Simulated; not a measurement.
# How λ of Lu changes with the meshes

Lu in the hexagonal space group P6₃/mmc, a = 3.505 Å and c = 5.463 Å. Computed with PBE. λ is the coupling constant of electrons and phonons, and the mesh of the coupling is the one on which the scattering of electrons was summed.

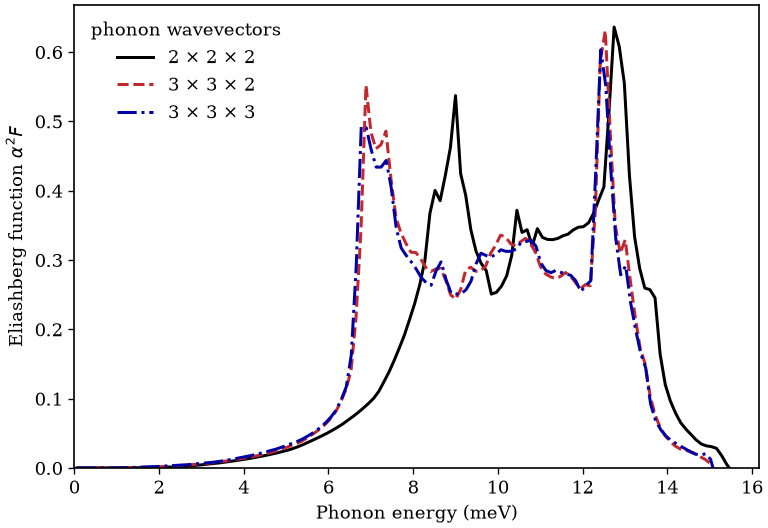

| phonon wavevectors | k-points | mesh of the coupling | λ | mean resistivity at 300 K (μΩ cm) |
| --- | --- | --- | --- | --- |
| 2 × 2 × 2 | 6 × 6 × 4 | 8 × 8 × 8 | 0.491 | 39.9 |
| 3 × 3 × 2 | 9 × 9 × 6 | 18 × 18 × 8 | 0.534 | 48.6 |
| 3 × 3 × 3 | 12 × 12 × 6 | 18 × 18 × 12 | 0.531 | 47.7 |

From the coarsest to the finest set of meshes λ goes from 0.491 to 0.531; the last step changes it by 0.6 %. The meshes of electrons and phonons grow together, so the change belongs to both. Halving the mesh of the coupling within the last run changes λ by 4 %, so it is settled no better than that. How far the last value still is from that of endlessly fine meshes can't be read off these runs.

What the underlying runs cost (DFPT phonons and electron-phonon coupling, PBE, Lu, 2 atoms, cutoff 420 eV), all on 4 threads of Arm Neoverse V1, shared host:

| k-mesh | q-mesh | dense mesh | wall time |
| --- | --- | --- | --- |
| 6×6×4 | 2×2×2 | 8×8×8 | 65 s |
| 9×9×6 | 3×3×2 | 18×18×8 | 8.5 min |
| 12×12×6 | 3×3×3 | 18×18×12 | 16 min |
